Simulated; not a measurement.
GdAlNi: density-of-states calculation (part 1 of 3)

GdAlNi (disordered cell, 18 atoms in the cell), computed with DFT PBE, scalar-relativistic, plane waves, PAW, spin-polarised.

The structure derives from a Materials Project entry. It belongs to a series of runs on one base structure; here: the glass on a finer mesh. Figures and captions count atoms from 1; the log counts them from 0 in places.

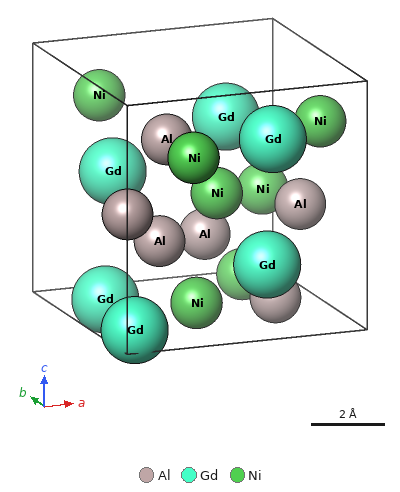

**Figure 1.** The input geometry (spheres-only view of the cell of the calculation, seen slightly off an axis). An atom can appear more than once, as a periodic image.

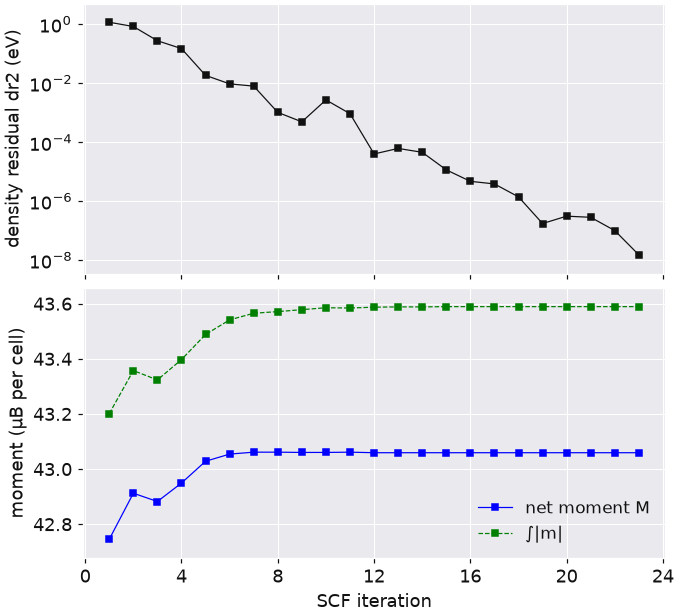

**Figure 2.** Convergence of the self-consistent field: density residual dr2 and magnetic moment against the SCF iteration. The residual comes down, with one marked jump up, by a factor of about 6, at step 10. The net moment goes from 42.7 to 43.1 μB per cell.

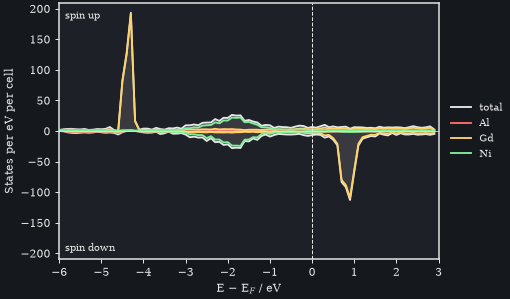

**Figure 3.** Density of states (projected on Löwdin-orthogonalised atomic shells), with energies from the Fermi level. There are states at the Fermi level: a metal at this level of theory.

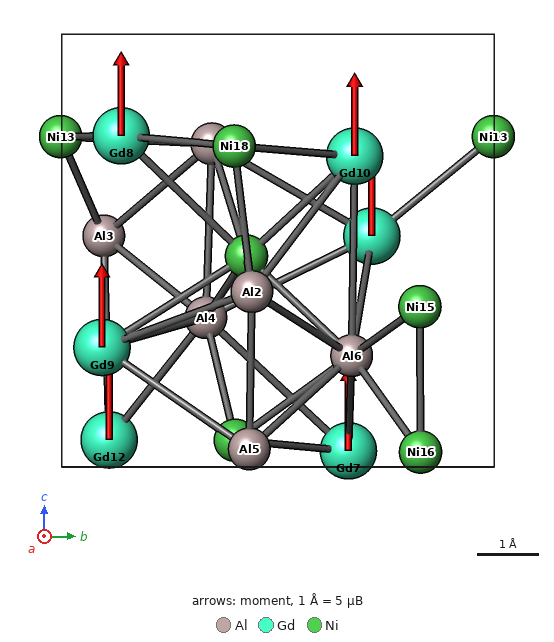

**Figure 4.** Magnetic moments of the sites as red arrows (ball-and-stick view of the cell of the calculation, along the a axis; atoms are numbered from 1 in the order of the input); small moments hardly show. The run is collinear, so the axis drawn is arbitrary. Site moments: Gd8 (6.97 μB); Gd9 (6.94 μB); Gd7, Gd11, Gd12 (6.93 μB); Gd10 (6.89 μB). They are counted near the atoms and needn't add up to the moment of the cell.

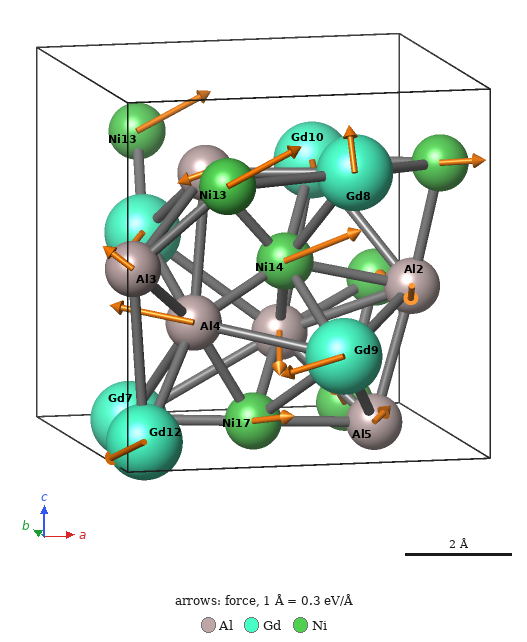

**Figure 5.** Forces on the atoms as orange arrows (ball-and-stick view of the cell of the calculation, seen slightly off an axis; atoms are numbered from 1 in the order of the input). The largest act on Ni14 (0.53 eV/Å); Gd12 (0.52 eV/Å); Gd7 (0.51 eV/Å); Al4 (0.51 eV/Å), among others. The geometry is not a stationary point of this energy.

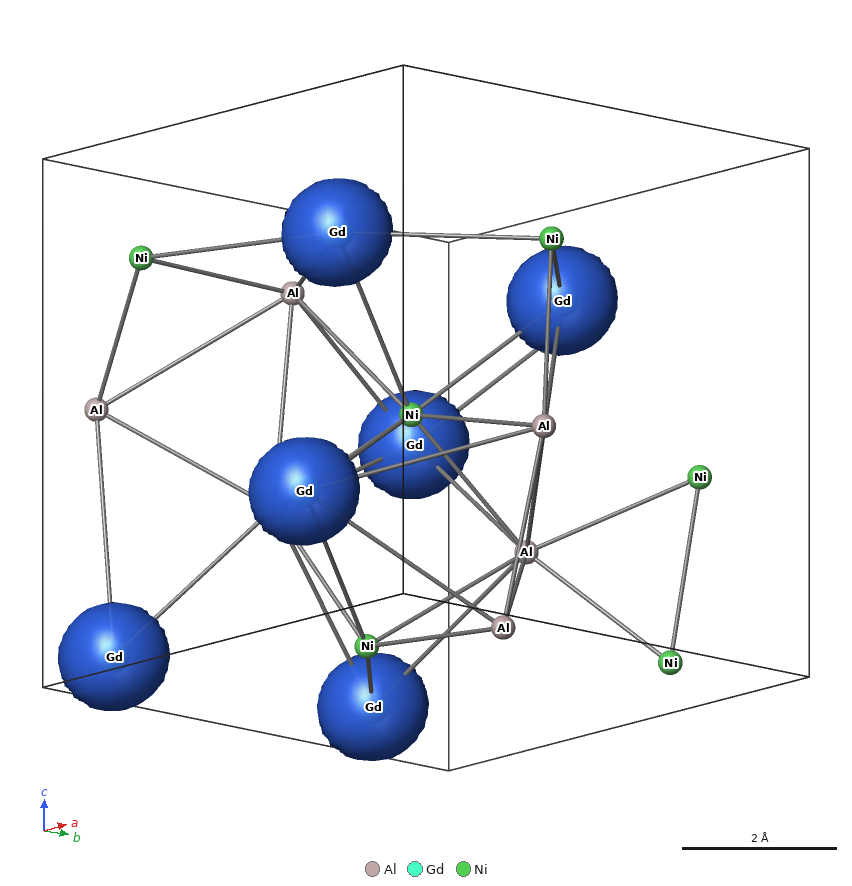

**Figure 6.** Isosurface of the magnetisation density (up minus down) at +1 e/Å³ (blue), seen at an oblique angle. Sticks mark near contacts. The outline is the calculation cell. The cell of the calculation (18 atoms) carries 43.1 μB net. Core electrons are frozen (PAW), so the fields are smoothed inside the atomic spheres.

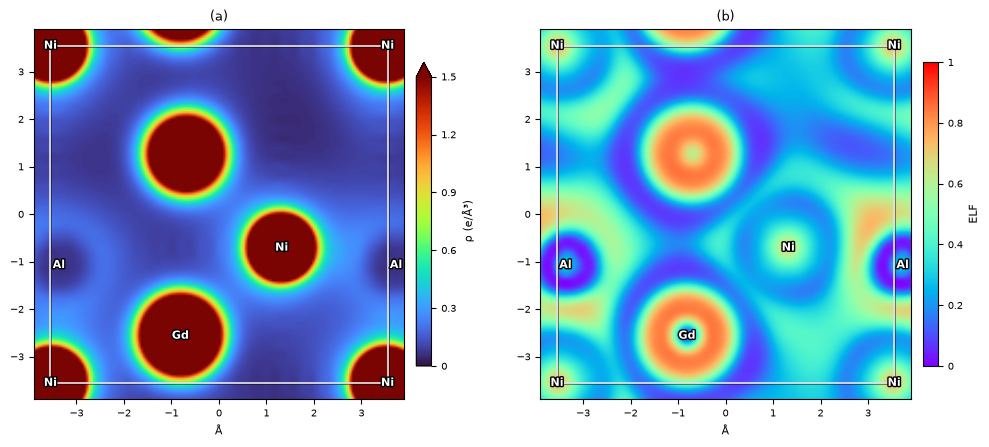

**Figure 7.** (a) valence pseudo-density; (b) electron localisation function on the (001) plane of the calculation cell. Al–Ni (2.44 Å): ρ at the midpoint is about 0.34 e/Å³; the ELF peaks at about 0.65 between the atoms. Away from the nuclei the density in this plane falls to 0.05 e/Å³ at its lowest. The strong features right at Gd and Ni lie inside the PAW spheres (semicore, d or f shells) and say nothing about bonding.

The input and output of the run follow.

### The input
```yaml
crystal:
  lattice:
    - [7.0996469067, 0.0, 0.0]
    - [0.0, 7.0996469067, 0.0]
    - [0.0, 0.0, 7.0996469067]
  atoms:
    - { symbol: Al, position: [0.3018275292, 0.3474015144, 0.7468345466] }
    - { symbol: Al, position: [0.8944771198, 0.4398554221, 0.4052419836] }
    - { symbol: Al, position: [1.0393635441, 0.097611608, 0.5340665616] }
    - { symbol: Al, position: [0.2658336032, 0.333496561, 0.3451852907] }
    - { symbol: Al, position: [0.788632388, 0.43373264, 0.0417035908] }
    - { symbol: Al, position: [0.586717534, 0.6704152256, 0.25738927] }
    - { symbol: Gd, position: [0.1693220235, 0.6628260533, 1.0373558937], spin: 7.58 }
    - { symbol: Gd, position: [0.6612643934, 0.1377462902, 0.76537255], spin: 7.63 }
    - { symbol: Gd, position: [0.6203775666, 0.0934828476, 0.2762529894], spin: 7.61 }
    - { symbol: Gd, position: [0.6779800728, 0.6773302531, 0.7183644693], spin: 7.55 }
    - { symbol: Gd, position: [0.2213196305, 0.7170990826, 0.5335659698], spin: 7.6 }
    - { symbol: Gd, position: [0.0739376013, 0.1099150068, 0.0625613541], spin: 7.57 }
    - { symbol: Ni, position: [0.2757280888, 0.9978387932, 0.7634275104] }
    - { symbol: Ni, position: [0.5412460246, 0.4272660411, 0.4873084763] }
    - { symbol: Ni, position: [0.8891804391, 0.8281022504, 0.3704905863] }
    - { symbol: Ni, position: [0.8063417903, 0.8294998153, 0.0345506593] }
    - { symbol: Ni, position: [0.4468900587, 0.4014817954, 0.0617027195] }
    - { symbol: Ni, position: [0.9616077412, 0.3989582247, 0.741541519] }
basis:
  ecutwfc: 420
kpoints:
  mp_grid: { grid: [2, 2, 2] }
hamiltonian:
  xc: pbe
scf:
  occupations: { method: gaussian, width: 0.05 }
  lower_state_search: "off"
  n_extra_bands: 126
output:
  forces: true
  stress: true
  eigenvalues: true
  populations: true
  dos: { projected: true, de: 0.05 }
  bader: true
  write_density: true
  write_potential: true
  elf: true
  volumetric_format: npy
magnetization:
  spin_polarized: true
checkpoint:
  read: start.run
  write: ck
  compress: false
  write_wavefunctions: false
  write_every: 100000
```

Launch command:
```bash
dft run input.yaml --threads 8 --pin off --max-ram 14336MiB --backend cpu --events-out ev --progress --plain --runs-dir out
```

### What the program printed
```
Warning: checkpoint.read: spin seed differs: saved 0f0af396f3c4…, current 8d9f9b5ff052…; the loaded state replaces the seed-built initial guess (but the starting_ns of a DFT+U solve that opens without the state's occupation matrices), so the run may converge into the producing seed's basin, or, where the symmetry group that follows from this deck's starting moments and starting_ns does not hold the saved magnetisation, lose that magnetisation at its first build. Where atoms have moved since the state was saved, this difference can also decide whether moments are moved with them. A self-consistent run of this deck without the state starts from its starting moments and, under a DFT+U term, its starting_ns
Gd: projections on atomic orbitals take those of the free atom [Kr 4d10] 4f7 5s2 5p6 5d1 6s2, of charge +0.00 (hamiltonian.pseudopotentials.projection_atoms); the dataset's partial waves leave at most 2.5e-4 of an orbital's norm unspanned inside its sphere
scf.n_extra_bands = 126 over 117 filled bands (N_el = 234.0): the run solves 243 bands
Engine: dft, aarch64-unknown-linux-gnu
Pseudopotentials: kind: paw
Pseudopotential: Al, paw, valence charge 3, recommended cutoff 420 eV (normal), Al.paw
Pseudopotential: Gd, paw, valence charge 18, recommended cutoff 420 eV (normal), Gd.paw
Pseudopotential: Ni, paw, valence charge 18, recommended cutoff 420 eV (normal), Ni.paw
Functional definition: PBE
  parameter kappa = 0.804
  parameter beta = 0.06672455060314922
  exchange = pbe_x(kappa = kappa, mu = beta*pi^2/3)
  correlation = pbe_c(beta = beta)
Crystal: 18 atoms, lattice volume = 357.858 Å³
Basis set: ecut = 420 eV, 6979 PW (Γ), exchange–correlation on 96×96×96 points (8 copies of the dense FFT grid, shifted against one another)
Bands: 243, of which v1, the nominal top of the filled ones, is band 117 counted from 1 (116 counted from 0)
Symmetry: 1 space group operations
Space group: P1 (ITA 1), of the structure as read, at distance tolerance 7.1e-5 Å
Magnetic group: BNS 1.1 (UNI 1), of the structure as read, at distance tolerance 7.1e-5 Å
k-points: 8
Non-local potential: Al, projectors of the file, l = 0: 2, l = 1: 2, l = 2: 1
Non-local potential: Gd, projectors of the file, l = 0: 3, l = 1: 2, l = 2: 2, l = 3: 3
Non-local potential: Ni, projectors of the file, l = 0: 3, l = 1: 2, l = 2: 3, l = 3: 1
PAW form: soft (Blöchl's): semilocal exchange-correlation on the pseudo side does not see the compensation charge
PAW one-centre angular grid: Al, 110 points (default); XC on 64 Gauss nodes
PAW one-centre angular grid: Gd, 590 points (default); XC on 64 Gauss nodes
PAW one-centre angular grid: Ni, 590 points (default); XC on 64 Gauss nodes
Initial density: read from a saved state, or passed on in memory by an earlier SCF of this step, an earlier step, the calling program or the single point that the run made first
Stability of the state it starts from, as read at its close in the collinear treatment: not read negative (Ritz values of 1 − χ₀K, real part plus size of imaginary part, from 1.1 to 1.4, by its mixing steps under no symmetry); its run was given moments
Starting moments: Σ|m| = 45.54 μB on 6 of 18 sites; this step starts from the density that it was given
Initial wavefunctions: pseudopotential atomic-orbital guess
Functional: x = pbe(κ = 0.804, μ = 0.2195149727645171), c = pbe(β = 0.06672455060314922)
iter 1 solved again at ethr=4.99e-4 eV; its pass at ethr=3.10e-3 eV (dr2=1.17e0 eV) is discarded
```

Cost: the PBE single point behind this (18 atoms in its input) took 48 s on 8 threads of Arm Neoverse V2, with a peak memory of 3 GiB. The host was shared, and the program was a development build.
